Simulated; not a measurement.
**BeH2 (Ibam): V_Be (site 2), q = +1**

Wanted: the geometry of V_Be (site 2) at charge +1 in BeH2 (Ibam), and the states that it brings. We take a cell of 72 host atoms with 1 Be taken out.

Calculated with an electronic-structure code; plane-wave PAW DFT, PBEsol; relaxation and single points of a defect supercell at fixed charge in a uniform background.

## 1. The starting structure

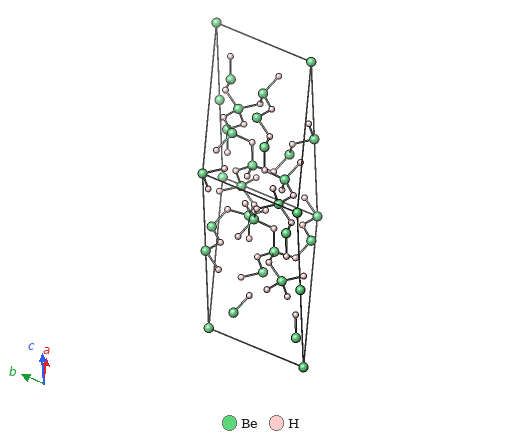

Start, viewed slightly off an axis; beryllium green, hydrogen pink. Bonds to atoms that aren't drawn are left out. Some periodic images of atoms are drawn too.

The cell holds 71 atoms: 23 Be and 48 H. Its edges and angles: a = 11.555 Å, b = 8.530 Å, c = 9.625 Å, α = 78.8°, β = 46.4°, γ = 54.8°. It derives from BeH2 (space group Ibam). Nearest the centre at fractional (0.125, 0.625, 0.875): H27 at 1.44 Å, H32 at 1.44 Å, H64 at 1.44 Å, H36 at 1.44 Å, Be19 at 2.44 Å, Be9 at 2.44 Å, Be12 at 2.44 Å, Be20 at 2.44 Å. The cell carries charge +1.

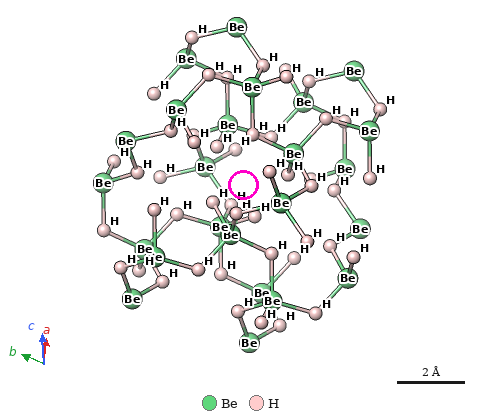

The atoms within 5 Å of the centre. A ring marks the centre wherever it is empty.

Known beforehand: the electronic dielectric constant, (3.63, 3.74, 3.59), and the static one, (4.37, 5.16, 5.26), from a response run on this crystal (DFPT, PBEsol) at that run's own cell.

The cell's shortest repeat is 8.0 Å.

Spin is on, and the cell's moment is fixed at 3 μB.

## 2. Geometry, PBEsol

Random displacements of about 0.05 Å break the site symmetry at the start, so that the relaxation can reach a distorted minimum if there is one. Forces are taken at one point at (¼, ¼, ¼). The cell holds 1 electron fewer than the neutral one, with a uniform background that keeps it neutral on the whole. The moment is locked at 3 μB to get this spin state; other moments, where tried, are runs of their own.

Input file qp1_M3.relax/input.yaml:

```yaml
crystal:
  lattice:
    - [0.0, 8.75735955, 7.53777216]
    - [3.99332615, 0.0, 7.53777216]
    - [3.99332615, 8.75735955, 0.0]
  atoms:
    - { symbol: Be, position: [0.125, 0.625, 0.375] }
    - { symbol: Be, position: [0.375, 0.875, 0.625] }
    - { symbol: Be, position: [0.625, 0.125, 0.875] }
    - { symbol: Be, position: [0.875, 0.375, 0.125] }
    - { symbol: Be, position: [0.375, 0.875, 0.125] }
    - { symbol: Be, position: [0.625, 0.125, 0.375] }
    - { symbol: Be, position: [0.875, 0.375, 0.625] }
    - { symbol: Be, position: [0.02468412, 0.47531588, 0.64340939] }
    - { symbol: Be, position: [0.27468412, 0.72531588, 0.89340939] }
    - { symbol: Be, position: [0.52468412, 0.97531588, 0.14340939] }
    - { symbol: Be, position: [0.77468412, 0.22531588, 0.39340939] }
    - { symbol: Be, position: [0.14340939, 0.35659061, 0.02468412] }
    - { symbol: Be, position: [0.39340939, 0.60659061, 0.27468412] }
    - { symbol: Be, position: [0.64340939, 0.85659061, 0.52468412] }
    - { symbol: Be, position: [0.89340939, 0.10659061, 0.77468412] }
    - { symbol: Be, position: [0.10659061, 0.89340939, 0.22531588] }
    - { symbol: Be, position: [0.35659061, 0.14340939, 0.47531588] }
    - { symbol: Be, position: [0.60659061, 0.39340939, 0.72531588] }
    - { symbol: Be, position: [0.85659061, 0.64340939, 0.97531588] }
    - { symbol: Be, position: [0.22531588, 0.77468412, 0.60659061] }
    - { symbol: Be, position: [0.47531588, 0.02468412, 0.85659061] }
    - { symbol: Be, position: [0.72531588, 0.27468412, 0.10659061] }
    - { symbol: Be, position: [0.97531588, 0.52468412, 0.35659061] }
    - { symbol: H, position: [0.16190418, 0.99209117, 0.24854513] }
    - { symbol: H, position: [0.41190418, 0.24209117, 0.49854513] }
    - { symbol: H, position: [0.66190418, 0.49209117, 0.74854513] }
    - { symbol: H, position: [0.91190418, 0.74209117, 0.99854513] }
    - { symbol: H, position: [0.00790883, 0.83809582, 0.40254049] }
    - { symbol: H, position: [0.25790883, 0.08809582, 0.65254049] }
    - { symbol: H, position: [0.50790883, 0.33809582, 0.90254049] }
    - { symbol: H, position: [0.75790883, 0.58809582, 0.15254049] }
    - { symbol: H, position: [0.24854513, 0.59745951, 0.66190418] }
    - { symbol: H, position: [0.49854513, 0.84745951, 0.91190418] }
    - { symbol: H, position: [0.74854513, 0.09745951, 0.16190418] }
    - { symbol: H, position: [0.99854513, 0.34745951, 0.41190418] }
    - { symbol: H, position: [0.09745951, 0.74854513, 0.99209117] }
    - { symbol: H, position: [0.34745951, 0.99854513, 0.24209117] }
    - { symbol: H, position: [0.59745951, 0.24854513, 0.49209117] }
    - { symbol: H, position: [0.84745951, 0.49854513, 0.74209117] }
    - { symbol: H, position: [0.21958051, 0.78041949, 0.46069034] }
    - { symbol: H, position: [0.46958051, 0.03041949, 0.71069034] }
    - { symbol: H, position: [0.71958051, 0.28041949, 0.96069034] }
    - { symbol: H, position: [0.96958051, 0.53041949, 0.21069034] }
    - { symbol: H, position: [0.21069034, 0.28930966, 0.46958051] }
    - { symbol: H, position: [0.46069034, 0.53930966, 0.71958051] }
    - { symbol: H, position: [0.71069034, 0.78930966, 0.96958051] }
    - { symbol: H, position: [0.96069034, 0.03930966, 0.21958051] }
    - { symbol: H, position: [0.03041949, 0.46958051, 0.78930966] }
    - { symbol: H, position: [0.28041949, 0.71958051, 0.03930966] }
    - { symbol: H, position: [0.53041949, 0.96958051, 0.28930966] }
    - { symbol: H, position: [0.78041949, 0.21958051, 0.53930966] }
    - { symbol: H, position: [0.03930966, 0.96069034, 0.78041949] }
    - { symbol: H, position: [0.28930966, 0.21069034, 0.03041949] }
    - { symbol: H, position: [0.53930966, 0.46069034, 0.28041949] }
    - { symbol: H, position: [0.78930966, 0.71069034, 0.53041949] }
    - { symbol: H, position: [0.15254049, 0.50145487, 0.25790883] }
    - { symbol: H, position: [0.40254049, 0.75145487, 0.50790883] }
    - { symbol: H, position: [0.65254049, 0.00145487, 0.75790883] }
    - { symbol: H, position: [0.90254049, 0.25145487, 0.00790883] }
    - { symbol: H, position: [0.00145487, 0.65254049, 0.58809582] }
    - { symbol: H, position: [0.25145487, 0.90254049, 0.83809582] }
    - { symbol: H, position: [0.50145487, 0.15254049, 0.08809582] }
    - { symbol: H, position: [0.75145487, 0.40254049, 0.33809582] }
    - { symbol: H, position: [0.24209117, 0.41190418, 0.84745951] }
    - { symbol: H, position: [0.49209117, 0.66190418, 0.09745951] }
    - { symbol: H, position: [0.74209117, 0.91190418, 0.34745951] }
    - { symbol: H, position: [0.99209117, 0.16190418, 0.59745951] }
    - { symbol: H, position: [0.08809582, 0.25790883, 0.00145487] }
    - { symbol: H, position: [0.33809582, 0.50790883, 0.25145487] }
    - { symbol: H, position: [0.58809582, 0.75790883, 0.50145487] }
    - { symbol: H, position: [0.83809582, 0.00790883, 0.75145487] }
  host:
    repeats: [1, 1, 1]
    atoms:
      - { symbol: Be, position: [0.125, 0.625, 0.375] }
      - { symbol: Be, position: [0.375, 0.875, 0.625] }
      # ... 70 more atoms of the perfect host
total_charge: 1
basis:
  ecutwfc: 420
  xc_grid: 2
hamiltonian:
  xc: pbesol
kpoints:
  mp_grid: { grid: [1, 1, 1], shift: [0.25, 0.25, 0.25] }
magnetization:
  spin_polarized: true
  initial_magnetization: 3
  spin_locking: { lock_magnetization: hard }
scf:
  occupations: { method: fixed }
  max_iter: 100
output:
  forces: true
  charged_corrections:
    epsilon: [3.63, 3.74, 3.59]
    static_epsilon: [4.37, 5.16, 5.26]
    defect_position: [0.125, 0.625, 0.875]
relax:
  f_tol: 0.02
  max_steps: 80
  random_displacement: { amplitude: 0.05, seed: 6066 }
checkpoint:
  write: "../qp1_M3.relax.run"
  compress: false
  write_wavefunctions: true
  write_every: 100000
```

Launch:

```sh
dft run input.yaml --threads 4 --pin off --max-ram 7536MiB --backend cpu --events-out ev --progress --plain --runs-dir out
```

Numbers of over 12 decimals in the logs are rounded to 6 here.

Output:

```text
[... repeated set-up lines and file paths are left out, and long positions are rounded to six places ...]
Engine: dft, aarch64-unknown-linux-gnu
Pseudopotentials: kind: paw
Pseudopotential: Be, paw, valence charge 2, recommended cutoff 420 eV (normal), Be.paw
Pseudopotential: H, paw, valence charge 1, recommended cutoff 420 eV (normal), H.paw
Functional definition: PBEsol
  exchange = pbesol_x
  correlation = pbesol_c
Crystal: 71 atoms, lattice volume = 527.207 Å³
Basis set: ecut = 420 eV, 10305 PW (Γ), exchange–correlation on 160×120×144 points (8 copies of the dense FFT grid, shifted against one another)
Bands: 119, of which v1, the nominal top of the filled ones, is band 47 counted from 1 (46 counted from 0)
Symmetry: 1 space group operations
k-points: 1
Non-local potential: Be, projectors of the file, l = 0: 2, l = 1: 2, l = 2: 1
Non-local potential: H, projectors of the file, l = 0: 2, l = 1: 1
PAW form: soft (Blöchl's): semilocal exchange-correlation on the pseudo side does not see the compensation charge
PAW frozen core: Be, regenerated for the run's functional, and the local potential with it (the file was generated under x = pbe(κ = 0.804, μ = 0.219515), c = pbe(β = 0.066725))
PAW one-centre angular grid: Be, 110 points (default); XC on 64 Gauss nodes
PAW one-centre angular grid: H, 110 points (default); XC on 64 Gauss nodes
Initial density: superposition of atomic densities (chi_scale 0.1, normalization cell, long waves kept (reshape's long-wave potential 0.04 eV rms))
Starting moments: Σ|m| = 3 μB on 71 of 71 sites
Initial wavefunctions: pseudopotential atomic-orbital guess
Functional: x = pbesol(κ = 0.804, μ = 0.123457), c = pbesol(β = 0.046)
SCF iter   1: F=—  HF=-2835.137794 eV  |F-HF|=—  |Δ(HF+E_count)|=         —  Δρ=4.55e-2 (↑4.22e-2 ↓4.55e-2)  dr2=3.49e1  dr2_m=7.88e-1  M=3.000 μB ∫|m|=3.031 μB  β_m=0.30  ethr=3.10e-3  ⟨swp⟩=6.0  Hψ=870  notcnv=0  defer=134
preconditioner: auto → Resta (q_TF=auto, 2.043 Å⁻¹)  ε∞=2.6  [insulator: Δε(μ)=1.397 eV  Ē_g=12.385 eV  n_scr=78 (ndim 8)  ℏωp=15.6 eV  f_vac=0.000  ε∞_Penn≈2.6]
spin=Collinear: Resta preconditioning applied to the charge; magnetization (m = ρ↑ − ρ↓) channel mixes plain (no charge-response kernel on spin).
SCF iter   2: F=—  HF=-2829.384630 eV  |F-HF|=—  |Δ(HF+E_count)|=    5.75e0  Δρ=3.12e-2 (↑2.96e-2 ↓3.12e-2)  dr2=1.70e1  dr2_m=4.15e-1  M=3.000 μB ∫|m|=3.019 μB  β_m=0.65  ethr=3.10e-3  ⟨swp⟩=3.0  Hψ=351  notcnv=0  defer=139
SCF iter   3: F=—  HF=-2824.137923 eV  |F-HF|=—  |Δ(HF+E_count)|=    5.25e0  Δρ=2.43e-3 (↑2.43e-3 ↓2.17e-3)  dr2=9.53e-2  dr2_m=1.59e-3  M=3.000 μB ∫|m|=3.035 μB  β_m=0.77  ethr=3.10e-3  ⟨swp⟩=2.0  Hψ=281  notcnv=0  defer=137
SCF iter   4: F=—  HF=-2824.174999 eV  |F-HF|=—  |Δ(HF+E_count)|=   3.71e-2  Δρ=7.56e-4 (↑4.95e-4 ↓7.56e-4)  dr2=1.35e-2  dr2_m=4.74e-4  M=3.000 μB ∫|m|=3.041 μB  β_m=0.83  ethr=1.02e-4  ⟨swp⟩=3.0  Hψ=277  notcnv=0  defer=141
SCF iter   5: F=—  HF=-2824.178921 eV  |F-HF|=—  |Δ(HF+E_count)|=   3.92e-3  Δρ=2.68e-4 (↑2.00e-4 ↓2.68e-4)  dr2=1.56e-3  dr2_m=3.41e-5  M=3.000 μB ∫|m|=3.042 μB  β_m=0.81  ethr=1.46e-5  ⟨swp⟩=2.5  Hψ=176  notcnv=0  defer=141
SCF iter   6: F=—  HF=-2824.179620 eV  |F-HF|=—  |Δ(HF+E_count)|=   6.99e-4  Δρ=4.91e-5 (↑4.12e-5 ↓4.91e-5)  dr2=4.89e-5  dr2_m=9.61e-7  M=3.000 μB ∫|m|=3.043 μB  β_m=0.84  ethr=1.68e-6  ⟨swp⟩=2.0  Hψ=290  notcnv=0  defer=141
SCF iter   7: F=-2824.179686 eV  HF=-2824.179683 eV  |F-HF|=2.78e-6  |Δ(HF+E_count)|=   6.25e-5  Δρ=1.22e-5 (↑1.13e-5 ↓1.22e-5)  dr2=3.16e-6  dr2_m=6.27e-8  M=3.000 μB ∫|m|=3.043 μB  ethr=1.08e-8  ⟨swp⟩=3.0  Hψ=432  notcnv=0
SCF 1 converged in 7 iterations: F = -2824.179686 eV  dr2 = 3.16e-6
  greatest PAW one-centre occupation: 0.414 electrons in one spin orbital (limit 2), on the H atom at site 63 (counted from 0), in its partial waves of l = 0
relax step   1: F+E_penalty+E_count = -2824.17968561 eV  Δ(F+E_penalty+E_count) = +0.000e0 eV  max|allowed force component| = 1.247e0 eV/Å  Δτ_max = 0.0000 Å  (7 SCF iters, dr2 threshold 1.00e-5 eV, accepted)
[...]
relax step   2: F+E_penalty+E_count = -2825.25202130 eV  Δ(F+E_penalty+E_count) = -1.072e0 eV  max|allowed force component| = 6.902e-1 eV/Å  Δτ_max = 0.1949 Å  (5 SCF iters, dr2 threshold 9.72e-5 eV, accepted)
relax step   3: F+E_penalty+E_count = -2825.72216519 eV  Δ(F+E_penalty+E_count) = -4.701e-1 eV  max|allowed force component| = 2.314e-1 eV/Å  Δτ_max = 0.1951 Å  (6 SCF iters, dr2 threshold 2.98e-5 eV, accepted)
relax step   4: F+E_penalty+E_count = -2825.80004188 eV  Δ(F+E_penalty+E_count) = -7.788e-2 eV  max|allowed force component| = 1.571e-1 eV/Å  Δτ_max = 0.1970 Å  (6 SCF iters, dr2 threshold 6.02e-6 eV, accepted)
relax step   5: F+E_penalty+E_count = -2825.82263939 eV  Δ(F+E_penalty+E_count) = -2.260e-2 eV  max|allowed force component| = 5.419e-2 eV/Å  Δτ_max = 0.0944 Å  (5 SCF iters, dr2 threshold 2.77e-6 eV, accepted)
relax step   6: F+E_penalty+E_count = -2825.82707154 eV  Δ(F+E_penalty+E_count) = -4.432e-3 eV  max|allowed force component| = 2.599e-2 eV/Å  Δτ_max = 0.0311 Å  (5 SCF iters, accepted)
[...]
relax step  21: F+E_penalty+E_count = -2826.56959500 eV  Δ(F+E_penalty+E_count) = -5.145e-2 eV  max|allowed force component| = 3.461e-1 eV/Å  Δτ_max = 0.1974 Å  (6 SCF iters, dr2 threshold 2.35e-5 eV, accepted)
relax step  22: F+E_penalty+E_count = -2826.61953854 eV  Δ(F+E_penalty+E_count) = -4.994e-2 eV  max|allowed force component| = 3.464e-1 eV/Å  Δτ_max = 0.1967 Å  (5 SCF iters, dr2 threshold 1.00e-4 eV, accepted)
relax step  23: F+E_penalty+E_count = -2826.66112883 eV  Δ(F+E_penalty+E_count) = -4.159e-2 eV  max|allowed force component| = 1.145e-1 eV/Å  Δτ_max = 0.2000 Å  (5 SCF iters, dr2 threshold 1.00e-4 eV, accepted)
relax step  24: F+E_penalty+E_count = -2826.67265697 eV  Δ(F+E_penalty+E_count) = -1.153e-2 eV  max|allowed force component| = 1.721e-1 eV/Å  Δτ_max = 0.2000 Å  (6 SCF iters, dr2 threshold 1.43e-6 eV, accepted)
relax step  25: F+E_penalty+E_count = -2826.54428121 eV  Δ(F+E_penalty+E_count) = +1.284e-1 eV  max|allowed force component| = 4.575e-1 eV/Å  Δτ_max = 0.2000 Å  (7 SCF iters, dr2 threshold 3.24e-6 eV, rejected (line search))
relax step  26: F+E_penalty+E_count = -2826.67955671 eV  Δ(F+E_penalty+E_count) = -6.900e-3 eV  max|allowed force component| = 3.870e-2 eV/Å  Δτ_max = 0.0573 Å  (7 SCF iters, accepted)
[...]
relax step  27: F+E_penalty+E_count = -2826.68013576 eV  Δ(F+E_penalty+E_count) = -5.791e-4 eV  max|allowed force component| = 8.133e-3 eV/Å  Δτ_max = 0.0117 Å  (5 SCF iters, accepted)
NSCF: frozen V_eff on 1 k-points
the band table was solved once a step of the walk had ended and its energy, with any forces and stress, was formed, with the checks that follow a solve (1560 applications of the Hamiltonian). They found nothing against the state; [...]
SCF converged after 5 iterations
Magnetization: 3.0000 μB (48.0000 up, 45.0000 down)
Absolute magnetization: 3.1254 μB (∫|ρ↑−ρ↓|, with the PAW one-centre terms)
Spin contamination: 0.0083 ħ² per cell (⟨S²⟩ above its minimum at these occupations)
Per-site moments (μB) at R_I (Å): [(0.00411968, 0.592884), (0.0014311, 0.590606), (0.00357747, 0.592011), [... 68 left out ...]
Free energy (F): -2826.680136 eV
Harris-Foulkes:  -2826.680136 eV  (|F-HF|=4.51e-9)
Internal energy: -2826.680136 eV  (E = F + TS)
E sigma→0 (E₀):  -2826.680136 eV
Fermi energy:    1.279172 (↑ 1.279172, ↓ -1.277938) eV
--- Per-component energies (eV) ---
  E_band       = -336.033001
  E_kinetic    = 1094.221782
  E_local      = -1012.123356  (includes V_loc(G=0)·N_el)
  E_nonlocal   = 178.133801
  E_hartree    = 231.741349
  E_xc         = -850.111570
  E_vxc        = -997.959755  (∫ρ·V_xc dr)
  E_paw        = -1340.022956  (= ΣΔE_a)
  E_vpaw       = -61.727851  (= ΣTr[D̂ρ^β])
  E_aug_tail   = -0.060374  (compensation charges beyond the density's cutoff)
  E_ewald      = -1128.678033
  E_core_change = 0.219221  (= ΣΔE_core)
  E_smearing   = -0.000000  (= −TS)
  E_closure    = 0.000000  (closes the sum)
  E_deformation_potential = 8.827923  (in the stress; not in F)
  Σ components = -2826.680136   (vs F -2826.680136, Δ=0.00e0)
--- Forces (eV/Å), atoms counted from 1 ---
  atom   1  Be    -0.00204031    -0.00078547    -0.00075612
  atom   2  Be    -0.00168835    -0.00277120     0.00175153
  [... 6 atoms left out ...]
  atom   9  Be     0.00181027    -0.00013514    -0.00084538
  [... 2 atoms left out ...]
  atom  12  Be    -0.00135289     0.00477916     0.00345356
  [... 6 atoms left out ...]
  atom  19  Be    -0.00003427    -0.00014189     0.00022147
  atom  20  Be    -0.00169861    -0.00173147    -0.00573089
  [... 6 atoms left out ...]
  atom  27  H      0.00220828    -0.00630675     0.00443602
  [... 4 atoms left out ...]
  atom  32  H      0.00616751    -0.00458593     0.00306548
  [... 3 atoms left out ...]
  atom  36  H     -0.00032182     0.00509708    -0.00371872
  [... 6 atoms left out ...]
  atom  43  H     -0.00813297    -0.00029322    -0.00162832
  [... 1 atom left out ...]
  atom  45  H      0.00224833    -0.00251702     0.00091705
  [... 18 atoms left out ...]
  atom  64  H      0.00512123     0.00485936    -0.00071372
  [... 7 atoms left out ...]
  max |Σ_I F_I| component: 1.43e-5 eV/Å
--- Charged-cell corrections in eV (Makov–Payne, q = +1.000 e, ε = [4.370, 5.160, 5.260]) ---
  F (periodic)     = -2826.680136  (uncorrected; the corrections below are reported, never added to it)
  E_corr1          = +0.519439  (monopole, q²α_M/2ε̄L, of the cell on which ε is isotropic)
  F Makov-Payne    = -2826.160697  (F + E_corr1; no measured alignment; for a localised charge, not one spread in a band: unchecked)
  no potential alignment in this run, which stands beside a crystal: run the host's input off dft write-host-input, and read the two finished runs by dft place-levels (neither reads a slab, a wire or a sheet, whose cell leaves a vacuum)
--- Band table (eV) ---
  k-point 0 ↑: bands = ["-8.7408", "-7.8431", "-7.5215", "-6.7994", [... 111 left out ...] "12.2409", "12.3004", "12.3491", "12.4621"]
  k-point 0 ↓: bands = ["-8.5167", "-7.6534", "-7.4277", "-6.7354", [... 111 left out ...] "12.4274", "12.4601", "12.5194", "12.6443"]
--- Relaxed structure (27 steps of the walk, 26 accepted, 0 SCFs on fresh bases) ---
  F+E_penalty+E_count = -2826.68013576 eV   max|allowed force component| = 8.133e-3 eV/Å
  atoms:
    - { symbol: Be, position: [0.118863, 0.633459, 0.376646] }
    - { symbol: Be, position: [0.357655, 0.890026, 0.631808] }
    [... 6 atoms left out ...]
    - { symbol: Be, position: [0.256458, 0.734097, 0.900799] }
    [... 2 atoms left out ...]
    - { symbol: Be, position: [0.140773, 0.326024, 0.058513] }
    [... 6 atoms left out ...]
    - { symbol: Be, position: [0.858076, 0.654475, 0.983741] }
    - { symbol: Be, position: [0.224922, 0.809861, 0.573290] }
    [... 6 atoms left out ...]
    - { symbol: H, position: [0.969208, 0.732817, 0.995006] }
    [... 4 atoms left out ...]
    - { symbol: H, position: [0.273468, 0.600749, 0.615933] }
    [... 3 atoms left out ...]
    - { symbol: H, position: [0.053470, 0.743478, 0.982050] }
    [... 6 atoms left out ...]
    - { symbol: H, position: [1.197884, 0.466246, -0.061960] }
    [... 1 atom left out ...]
    - { symbol: H, position: [0.442653, 0.542429, 0.731493] }
    [... 18 atoms left out ...]
    - { symbol: H, position: [0.264189, 0.366371, 0.850969] }
    [... 7 atoms left out ...]
```

Run time: 2.1 min. Hardware: 4 threads of Arm Neoverse V1, shared host; peak memory 1.1 GiB; 8 min of CPU time.

(Continued in part 2 of 2.)

[Logs are printed without paths, hosts, clocks, repeated set-up lines and the standing remarks that a program may print on its own settings, such as how far it seeks lower states.]

[Hosts, paths, dates, database ids (printed as entryN), source tags and the programs' standing remarks are cut or masked in the printed files.]

[A defect's name tells the site on which it was built; relaxed atoms can leave that site.]

[For some hosts the program warned that the k-mesh of the response run may be too coarse for force constants and the static dielectric constant; such warnings are not shown here.]
